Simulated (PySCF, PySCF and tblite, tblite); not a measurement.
# ethanol (C2H6O): conformers and averaged spectra

Which conformers does ethanol (C2H6O) (`CCO`) populate, and what do their averaged NMR parameters look like?

Computed with tblite 0.8.0 (tight binding) and PySCF 2.14.0 (DFT, with response routines of our own); each step states its level. Atoms count from 0 throughout.

**What is known from experiment.**

The OH-stretch overtones were measured at 298 K on vapour in nitrogen at 654 torr, by broadband cavity-enhanced absorption at 1 nm resolution. The fifth overtone (6←0) has two bands, centred at 512.49 and 516.80 nm, and the sixth (7←0) has two at 450.88 and 454.84 nm [3]. The pairs may reflect the trans and gauche conformers. Anharmonicity places these levels roughly 15 to 20 % below the same multiples of the harmonic OH frequency.

In the binding-energy spectrum from electron momentum spectroscopy, the first ionisation band of the gas lies at 10.7 eV and is assigned to the highest occupied orbitals of both conformers [4]. At a resolution of about 1.2 eV it is a value for the conformer mixture, and cannot test the small difference between the two forms.

The lower modes come from ices, so they include a matrix shift of either sign. For ethanol diluted in CO ice at 15 K, infrared transmission gives the CC stretch at 884.7 cm⁻¹, the CH₃ rock at 1084.8 cm⁻¹ and a CH₃ symmetric deformation peak at 1372.1 cm⁻¹ [1].

A band at 1030 cm⁻¹, seen by reflection–absorption infrared spectroscopy at 10 K, is assigned to ν₁₁ of CH₃CH₂¹⁸OH formed in an ice of C₂H₂, ¹⁸O₂ and H [2]. It should be compared only with a calculation for the ¹⁸O species.

Most doubtful is a second peak in CO ice, at 1396.2 cm⁻¹, also tabulated as CH₃ symmetric deformation [1]; CH₂ wagging falls in the same region and may contribute.

Sources

[1] "Infrared spectra of complex organic molecules in astronomically relevant ice matrices. I. Acetaldehyde, ethanol, and dimethyl ether" (2017, arXiv:1712.04796)
[2] "Formation of complex molecules in translucent clouds: Acetaldehyde, vinyl alcohol, ketene, and ethanol via nonenergetic processing of C2H2 ice" (2020, arXiv:2002.06971)
[3] "Absorption cross-sections for the 5th and 6th vibrational overtones in a series of short chained alcohols using incoherent broadband cavity enhanced-absorption spectroscopy (IBBCEAS)" (2024, arXiv:2411.12695)
[4] "Hyperconjugative Effect on the Electronic Wavefunctions of Ethanol" (2008, arXiv:0808.4072)

This is context; the session makes no direct comparison.

## 1. The molecule as given

9 atoms, charge 0, multiplicity 1; geometry from: MMFF94s geometry.

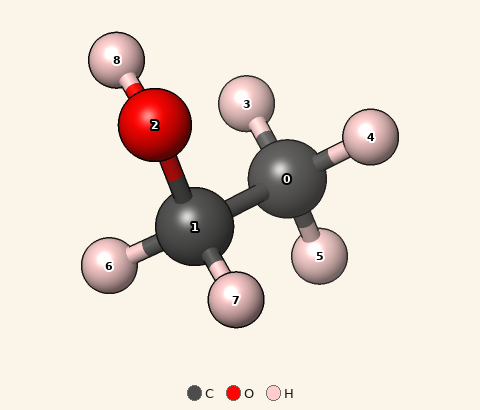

The starting geometry (carbon dark grey, oxygen red, hydrogen pink), atoms numbered.

## 2. GFN2-xTB relaxation, conformer 1

The job: settings as JSON, then the geometry in Å.

```
{"job": {"xc": "GFN2-xTB", "basis": "xTB", "kind": "relax"}, "charge": 0, "multiplicity": 1}
C     -0.856600     0.257700    -0.047300
C      0.442900    -0.461800    -0.259800
O      1.538900     0.364400     0.140900
H     -0.997800     0.541600     0.997100
H     -0.884500     1.190100    -0.614600
H     -1.713400    -0.363800    -0.358700
H      0.484300    -1.382500     0.338500
H      0.586500    -0.724700    -1.299300
H      1.413100     0.585000     1.078000
```

The run is started by

```
$ OMP_NUM_THREADS=1 python ens_run.py task.json out
```

One launch serves the whole session.

The program printed:

```text
step      E/eV     max force
  0    -310.01278    1.139
  1    -310.03817    0.248
  2    -310.04196    0.246
  3    -310.04752    0.191
  4    -310.04995    0.142
  5    -310.05136    0.125
  6    -310.05236    0.101
  7    -310.05344    0.103
  8    -310.05423    0.086
  9    -310.05467    0.045
 10    -310.05489    0.045
 11    -310.05505    0.043
 12    -310.05518    0.031
 13    -310.05518    0.031
 14    -310.05523    0.029
 15    -310.05529    0.019
 16    -310.05531    0.015
 17    -310.05535    0.017
 18    -310.05537    0.014
 19    -310.05539    0.011
 20    -310.05541    0.011
 21    -310.05542    0.012
 22    -310.05544    0.014
 23    -310.05546    0.013
 24    -310.05548    0.014
 25    -310.05550    0.017
 26    -310.05554    0.018
 27    -310.05558    0.021
 28    -310.05561    0.018
 29    -310.05563    0.012
 30    -310.05565    0.013
 31    -310.05567    0.015
 32    -310.05570    0.014
 33    -310.05572    0.011
 34    -310.05573    0.011
 35    -310.05574    0.013
 36    -310.05575    0.009
 37    -310.05576    0.005
 38    -310.05576    0.004
 39    -310.05576    0.003
```

Relaxing gained 0.043 eV and moved the atoms by 0.04 Å on average (rms).

**GFN2-xTB relaxation, conformer 2**

The job: settings as JSON, then the geometry in Å.

```
{"job": {"xc": "GFN2-xTB", "basis": "xTB", "kind": "relax"}, "charge": 0, "multiplicity": 1}
C     -0.982900     0.151700    -0.212900
C      0.454900    -0.257000    -0.112700
O      1.091000     0.491100     0.928400
H     -1.513200    -0.002200     0.728500
H     -1.071800     1.221600    -0.429700
H     -1.506800    -0.411000    -0.999800
H      0.537600    -1.321100     0.141700
H      0.990800    -0.069900    -1.040400
H      2.014100     0.202600     0.971700
```

The program printed:

```text
step      E/eV     max force
  0    -309.95620    1.068
  1    -309.97794    0.192
  2    -309.98042    0.140
  3    -309.98389    0.170
  4    -309.98585    0.150
  5    -309.98694    0.064
  6    -309.98741    0.067
  7    -309.98770    0.049
  8    -309.98793    0.050
  9    -309.98810    0.037
 10    -309.98810    0.037
 11    -309.98816    0.023
 12    -309.98822    0.019
 13    -309.98825    0.021
 14    -309.98836    0.024
 15    -309.98842    0.019
 16    -309.98846    0.013
 17    -309.98847    0.011
 18    -309.98848    0.009
 19    -309.98849    0.007
 20    -309.98850    0.005
 21    -309.98850    0.004
```

Gain 0.032 eV; displacement 0.03 Å root mean square.

## 3. Shieldings, conformer 1: PBE0/pcSseg-1 in chloroform

The job: settings as JSON, then the geometry in Å.

```
{"job": {"xc": "PBE0", "basis": "pcSseg-1", "solvent": "chloroform", "kind": "nmr", "pop": true}, "charge": 0, "multiplicity": 1}
C     -0.877676     0.267062    -0.040166
C      0.450150    -0.458838    -0.230543
O      1.560153     0.331642     0.126034
H     -1.038302     0.500316     1.011705
H     -0.879848     1.195856    -0.605746
H     -1.696498    -0.357892    -0.385629
H      0.448643    -1.395544     0.347298
H      0.599413    -0.705326    -1.284208
H      1.447526     0.628717     1.036077
```

The program printed:

```text
coarse grid: 6984 points
cycle   1  E = -154.7513155172  dE =  1.600e-01  |g| = 5.954e-01  |ddm| = 2.337e+00
cycle   2  E = -154.7087748328  dE =  4.254e-02  |g| = 7.834e-01  |ddm| = 8.958e-01
cycle   3  E = -154.8166804983  dE = -1.079e-01  |g| = 5.693e-02  |ddm| = 5.429e-01
cycle   4  E = -154.8172449884  dE = -5.645e-04  |g| = 2.256e-02  |ddm| = 4.706e-02
cycle   5  E = -154.8173637702  dE = -1.188e-04  |g| = 3.065e-03  |ddm| = 1.701e-02
cycle   6  E = -154.8173657570  dE = -1.987e-06  |g| = 2.193e-04  |ddm| = 2.159e-03
final grid: 65856 points
cycle   7  E = -154.8453703071  dE = -1.715e-05  |g| = 8.566e-03  |ddm| = 1.511e-02
cycle   8  E = -154.8453595006  dE =  1.081e-05  |g| = 1.152e-02  |ddm| = 1.131e-02
cycle   9  E = -154.8453848806  dE = -2.538e-05  |g| = 7.305e-04  |ddm| = 6.585e-03
cycle  10  E = -154.8453849860  dE = -1.054e-07  |g| = 1.007e-04  |ddm| = 5.522e-04
cycle  11  E = -154.8453849882  dE = -2.254e-09  |g| = 1.088e-05  |ddm| = 7.730e-05
cycle  12  E = -154.8453849882  dE = -2.598e-11  |g| = 1.730e-06  |ddm| = 1.090e-05
converged SCF energy = -154.8453849882

GIAO shielding tensors (ppm)
atom      isotropic    diamagn.    paramagn.     s11        s22        s33       span
  0 C      165.431     249.265     -83.834    147.070    162.949    186.273     39.203
  1 C      123.591     242.831    -119.240     93.713    111.359    165.701     71.988
  2 O      294.853     389.545     -94.692    255.492    299.906    329.162     73.670
  3 H       30.536      30.617      -0.081     27.386     28.708     35.515      8.129
  4 H       30.319      30.105       0.214     27.180     28.216     35.562      8.382
  5 H       30.568      29.833       0.735     26.941     27.675     37.089     10.149
  6 H       27.579      29.521      -1.941     22.556     27.550     32.632     10.076
  7 H       27.865      29.099      -1.234     23.372     27.758     32.467      9.095
  8 H       31.126      32.051      -0.925     22.791     28.407     42.181     19.390
```

It took 5.8 s on 1 thread of Arm Neoverse V1, shared host; peak memory 0.39 GiB.

In short: HOMO -7.71 eV, LUMO 1.65 eV; dipole 1.97 D.

The fields below are evaluated on a grid from the run's orbitals.

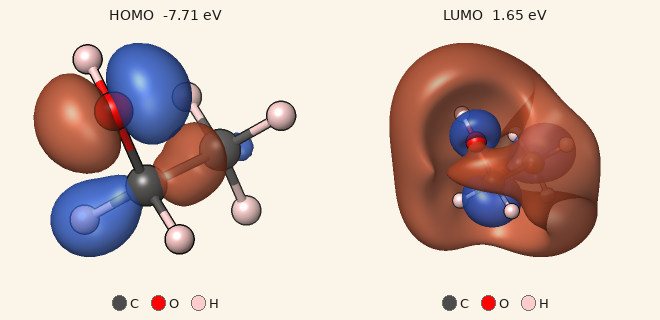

PBE0/pcSseg-1 orbitals near the gap, drawn at the value that encloses 70 % of each; the two colours are the two signs.

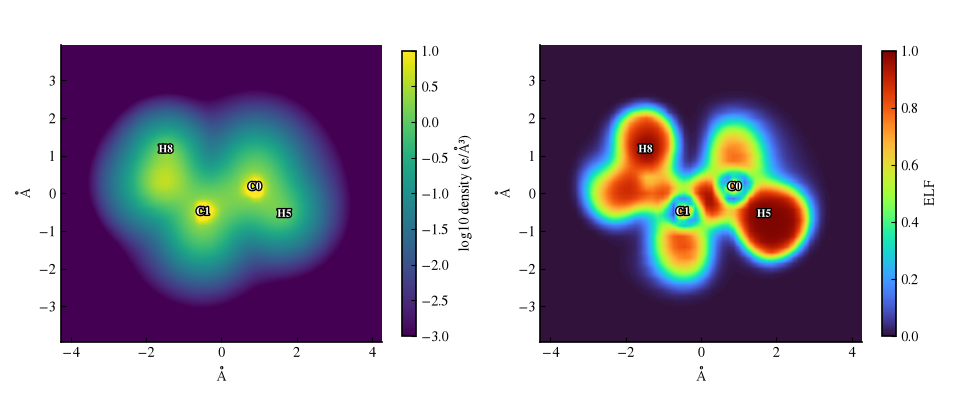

Density (left) and ELF (right) in a plane through or near 4 of the atoms.

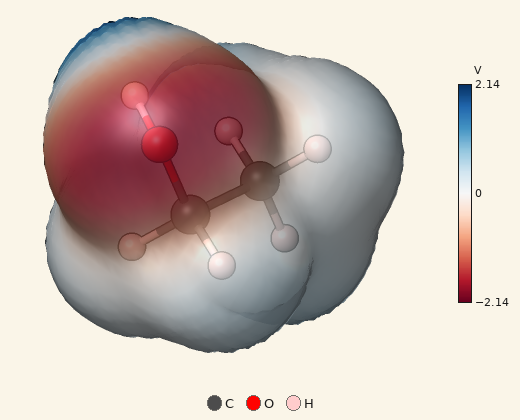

The potential that a unit positive charge feels on the 0.002 e/bohr³ surface, from -1.87 V near O2 to 2.14 V near H8.

## 4. Single-point energy, conformer 1: PBE0/def2-TZVP in chloroform

The job, as its differences from that of step 3:

```diff
@@ -1,2 +1,2 @@
-{"job": {"xc": "PBE0", "basis": "pcSseg-1", "solvent": "chloroform", "kind": "nmr", "pop": true}, "charge": 0, "multiplicity": 1}
+{"job": {"xc": "PBE0", "basis": "def2-TZVP", "solvent": "chloroform", "kind": "sp"}, "charge": 0, "multiplicity": 1}
 C     -0.877676     0.267062    -0.040166
```

The program printed:

```text
coarse grid: 6984 points
cycle   1  E = -154.8613132475  dE =  1.538e-01  |g| = 6.128e-01  |ddm| = 1.902e+00
cycle   2  E = -154.7981999673  dE =  6.311e-02  |g| = 8.649e-01  |ddm| = 1.035e+00
cycle   3  E = -154.9307066051  dE = -1.325e-01  |g| = 6.744e-02  |ddm| = 6.865e-01
cycle   4  E = -154.9314869725  dE = -7.804e-04  |g| = 2.732e-02  |ddm| = 5.086e-02
cycle   5  E = -154.9316568132  dE = -1.698e-04  |g| = 3.754e-03  |ddm| = 1.780e-02
cycle   6  E = -154.9316597112  dE = -2.898e-06  |g| = 3.319e-04  |ddm| = 3.310e-03
final grid: 65856 points
cycle   7  E = -154.9259874987  dE = -4.021e-05  |g| = 8.324e-03  |ddm| = 2.985e-02
cycle   8  E = -154.9259770570  dE =  1.044e-05  |g| = 1.121e-02  |ddm| = 9.603e-03
cycle   9  E = -154.9260008168  dE = -2.376e-05  |g| = 9.244e-04  |ddm| = 5.848e-03
cycle  10  E = -154.9260009676  dE = -1.507e-07  |g| = 2.097e-04  |ddm| = 7.465e-04
cycle  11  E = -154.9260009774  dE = -9.848e-09  |g| = 1.945e-05  |ddm| = 1.617e-04
cycle  12  E = -154.9260009775  dE = -7.881e-11  |g| = 4.006e-06  |ddm| = 2.100e-05
converged SCF energy = -154.9260009775
```

It took 2.7 s on 1 thread of Arm Neoverse V1, shared host; peak memory 0.54 GiB.

This run: HOMO -7.79 eV, LUMO 1.35 eV; dipole 1.96 D.

## 5. Shieldings, conformer 2: PBE0/pcSseg-1 in chloroform

The job: settings as JSON, then the geometry in Å.

```
{"job": {"xc": "PBE0", "basis": "pcSseg-1", "solvent": "chloroform", "kind": "nmr", "pop": false}, "charge": 0, "multiplicity": 1}
C     -0.992376     0.162117    -0.208020
C      0.464346    -0.261939    -0.105381
O      1.077535     0.489861     0.921511
H     -1.493485    -0.014507     0.739552
H     -1.050503     1.222757    -0.435603
H     -1.491961    -0.402085    -0.990515
H      0.525308    -1.336874     0.120754
H      0.973613    -0.084115    -1.064249
H      2.001084     0.230777     0.996772
```

The program printed:

```text
coarse grid: 6984 points
cycle   1  E = -154.7494578890  dE =  1.600e-01  |g| = 6.021e-01  |ddm| = 2.341e+00
cycle   2  E = -154.7024826211  dE =  4.698e-02  |g| = 8.012e-01  |ddm| = 9.362e-01
cycle   3  E = -154.8165565702  dE = -1.141e-01  |g| = 5.076e-02  |ddm| = 5.667e-01
cycle   4  E = -154.8169726083  dE = -4.160e-04  |g| = 2.273e-02  |ddm| = 4.225e-02
cycle   5  E = -154.8170929628  dE = -1.204e-04  |g| = 2.636e-03  |ddm| = 1.672e-02
cycle   6  E = -154.8170944257  dE = -1.463e-06  |g| = 1.910e-04  |ddm| = 1.721e-03
final grid: 65856 points
cycle   7  E = -154.8448883369  dE = -1.611e-05  |g| = 8.379e-03  |ddm| = 1.452e-02
cycle   8  E = -154.8448791051  dE =  9.232e-06  |g| = 1.100e-02  |ddm| = 1.105e-02
cycle   9  E = -154.8449025529  dE = -2.345e-05  |g| = 7.331e-04  |ddm| = 6.335e-03
cycle  10  E = -154.8449026590  dE = -1.061e-07  |g| = 8.578e-05  |ddm| = 5.421e-04
cycle  11  E = -154.8449026606  dE = -1.590e-09  |g| = 1.089e-05  |ddm| = 6.659e-05
cycle  12  E = -154.8449026606  dE = -2.524e-11  |g| = 1.926e-06  |ddm| = 1.012e-05
converged SCF energy = -154.8449026606

GIAO shielding tensors (ppm)
atom      isotropic    diamagn.    paramagn.     s11        s22        s33       span
  0 C      168.357     247.548     -79.192    152.474    166.801    185.795     33.321
  1 C      123.702     242.804    -119.102     99.474    106.194    165.440     65.966
  2 O      307.613     388.700     -81.086    266.929    274.581    381.330    114.401
  3 H       30.344      29.505       0.839     26.927     28.300     35.805      8.878
  4 H       30.342      29.501       0.841     26.923     28.296     35.807      8.884
  5 H       30.652      29.253       1.399     27.023     27.840     37.092     10.069
  6 H       27.581      29.596      -2.015     22.899     27.342     32.503      9.604
  7 H       27.580      29.590      -2.010     22.902     27.338     32.499      9.597
  8 H       30.530      30.774      -0.244     20.933     26.430     44.226     23.292
```

Run time: 3 s. Hardware: 1 thread of Arm Neoverse V1, shared host; peak memory 0.4 GiB.

This run: HOMO -7.67 eV, LUMO 1.67 eV; dipole 1.92 D.

## 6. Single-point energy, conformer 2: PBE0/def2-TZVP in chloroform

The job, as its differences from that of step 5:

```diff
@@ -1,2 +1,2 @@
-{"job": {"xc": "PBE0", "basis": "pcSseg-1", "solvent": "chloroform", "kind": "nmr", "pop": false}, "charge": 0, "multiplicity": 1}
+{"job": {"xc": "PBE0", "basis": "def2-TZVP", "solvent": "chloroform", "kind": "sp"}, "charge": 0, "multiplicity": 1}
 C     -0.992376     0.162117    -0.208020
```

The program printed:

```text
coarse grid: 6984 points
cycle   1  E = -154.8593512569  dE =  1.535e-01  |g| = 6.194e-01  |ddm| = 1.898e+00
cycle   2  E = -154.7895984212  dE =  6.975e-02  |g| = 8.872e-01  |ddm| = 1.275e+00
cycle   3  E = -154.9306113602  dE = -1.410e-01  |g| = 6.177e-02  |ddm| = 8.648e-01
cycle   4  E = -154.9312228535  dE = -6.115e-04  |g| = 2.811e-02  |ddm| = 4.647e-02
cycle   5  E = -154.9314025267  dE = -1.797e-04  |g| = 3.092e-03  |ddm| = 1.751e-02
cycle   6  E = -154.9314044442  dE = -1.917e-06  |g| = 3.588e-04  |ddm| = 2.146e-03
final grid: 65856 points
cycle   7  E = -154.9258527252  dE = -3.881e-05  |g| = 8.152e-03  |ddm| = 3.121e-02
cycle   8  E = -154.9258437918  dE =  8.933e-06  |g| = 1.069e-02  |ddm| = 9.625e-03
cycle   9  E = -154.9258657992  dE = -2.201e-05  |g| = 9.223e-04  |ddm| = 5.997e-03
cycle  10  E = -154.9258659500  dE = -1.509e-07  |g| = 1.960e-04  |ddm| = 7.985e-04
cycle  11  E = -154.9258659583  dE = -8.283e-09  |g| = 2.107e-05  |ddm| = 1.572e-04
cycle  12  E = -154.9258659584  dE = -8.521e-11  |g| = 4.612e-06  |ddm| = 1.804e-05
converged SCF energy = -154.9258659584
```

It took 2.9 s on 1 thread of Arm Neoverse V1, shared host; peak memory 0.54 GiB.

Key values: HOMO -7.76 eV, LUMO 1.37 eV; dipole 1.86 D.

## 7. Couplings, conformer 1: B3LYP/pcJ-1

The job: settings as JSON, then the geometry in Å.

```
{"job": {"xc": "B3LYP", "basis": "pcJ-1", "kind": "j"}, "charge": 0, "multiplicity": 1}
C     -0.877676     0.267062    -0.040166
C      0.450150    -0.458838    -0.230543
O      1.560153     0.331642     0.126034
H     -1.038302     0.500316     1.011705
H     -0.879848     1.195856    -0.605746
H     -1.696498    -0.357892    -0.385629
H      0.448643    -1.395544     0.347298
H      0.599413    -0.705326    -1.284208
H      1.447526     0.628717     1.036077
```

The program printed:

```text
coarse grid: 6984 points
cycle   1  E = -154.9326215189  dE =  1.485e-01  |g| = 6.833e-01  |ddm| = 2.047e+00
cycle   2  E = -154.8372819675  dE =  9.534e-02  |g| = 1.011e+00  |ddm| = 1.246e+00
cycle   3  E = -155.0178903628  dE = -1.806e-01  |g| = 8.093e-02  |ddm| = 8.209e-01
cycle   4  E = -155.0189285373  dE = -1.038e-03  |g| = 3.814e-02  |ddm| = 7.100e-02
cycle   5  E = -155.0192574666  dE = -3.289e-04  |g| = 4.967e-03  |ddm| = 2.698e-02
cycle   6  E = -155.0192623061  dE = -4.840e-06  |g| = 5.530e-04  |ddm| = 3.824e-03
final grid: 65856 points
cycle   7  E = -155.0528749225  dE = -8.334e-05  |g| = 5.629e-03  |ddm| = 1.265e-02
cycle   8  E = -155.0528704657  dE =  4.457e-06  |g| = 7.098e-03  |ddm| = 7.422e-03
cycle   9  E = -155.0528813648  dE = -1.090e-05  |g| = 7.617e-04  |ddm| = 4.455e-03
cycle  10  E = -155.0528814168  dE = -5.191e-08  |g| = 5.080e-04  |ddm| = 7.951e-04
cycle  11  E = -155.0528814627  dE = -4.591e-08  |g| = 1.463e-05  |ddm| = 3.268e-04
cycle  12  E = -155.0528814627  dE = -3.703e-11  |g| = 3.081e-06  |ddm| = 1.515e-05
converged SCF energy = -155.0528814627

Indirect spin-spin couplings (Hz)
  i      j    bonds     total        FC       PSO       DSO        SD
  0 C    1 C    1     36.061    35.290    -0.584     0.177     1.178
  0 C    2 O    2      0.159    -0.428     0.575     0.026    -0.013
  0 C    3 H    1    130.842   128.709     1.325     0.606     0.202
  0 C    4 H    1    134.939   132.967     1.154     0.599     0.220
  0 C    5 H    1    129.388   127.307     1.296     0.573     0.213
  0 C    6 H    2      1.210     1.303     0.114    -0.247     0.040
  0 C    7 H    2     -1.744    -1.682     0.147    -0.255     0.047
  0 C    8 H    3      1.331     1.276     0.141    -0.062    -0.024
  1 C    2 O    1     18.538    21.236    -0.861    -0.086    -1.750
  1 C    3 H    2     -5.168    -5.158     0.113    -0.193     0.071
  1 C    4 H    2     -5.720    -5.729     0.128    -0.188     0.068
  1 C    5 H    2     -0.227    -0.321     0.187    -0.175     0.083
  1 C    6 H    1    142.797   141.625     0.192     0.874     0.106
  1 C    7 H    1    150.013   148.899     0.093     0.870     0.151
  1 C    8 H    2     -2.627    -2.819     0.781    -0.625     0.036
  2 O    3 H    3     -1.660    -1.532    -0.276     0.099     0.049
  2 O    4 H    3     -0.642    -0.702    -0.012     0.060     0.012
  2 O    5 H    3     -4.587    -4.817    -0.062     0.306    -0.014
  2 O    6 H    2     -2.765    -2.585    -0.596     0.217     0.199
  2 O    7 H    2    -14.747   -14.237    -0.777     0.131     0.136
  2 O    8 H    1    -70.576   -57.087   -12.854    -0.303    -0.331
  3 H    4 H    2    -11.840   -12.186     2.855    -2.747     0.239
  3 H    5 H    2    -13.882   -14.220     2.936    -2.827     0.229
  3 H    6 H    3      5.425     5.450     0.489    -0.619     0.105
  3 H    7 H    3     14.626    14.783     2.861    -3.027     0.011
  4 H    5 H    2    -13.697   -14.010     2.956    -2.873     0.230
  4 H    6 H    3     14.236    14.383     2.860    -3.016     0.008
  4 H    7 H    3      4.873     4.896     0.535    -0.654     0.097
  4 H    8 H    4     -0.403    -0.236     0.589    -0.771     0.016
  5 H    6 H    3      1.634     1.647     0.512    -0.622     0.097
  5 H    7 H    3      2.648     2.659     0.500    -0.612     0.101
  5 H    8 H    4     -1.137    -0.967     1.863    -2.013    -0.020
  6 H    7 H    2    -10.815   -11.151     2.381    -2.371     0.327
  6 H    8 H    3      0.938     1.115     1.121    -1.345     0.048
  7 H    8 H    3     16.945    17.042     4.653    -4.775     0.026
```

It took 11 s on 1 thread of Arm Neoverse V1, shared host; peak memory 0.57 GiB.

Key values: HOMO -7.42 eV, LUMO 1.05 eV; dipole 1.70 D.

[end of part 1 of 2]
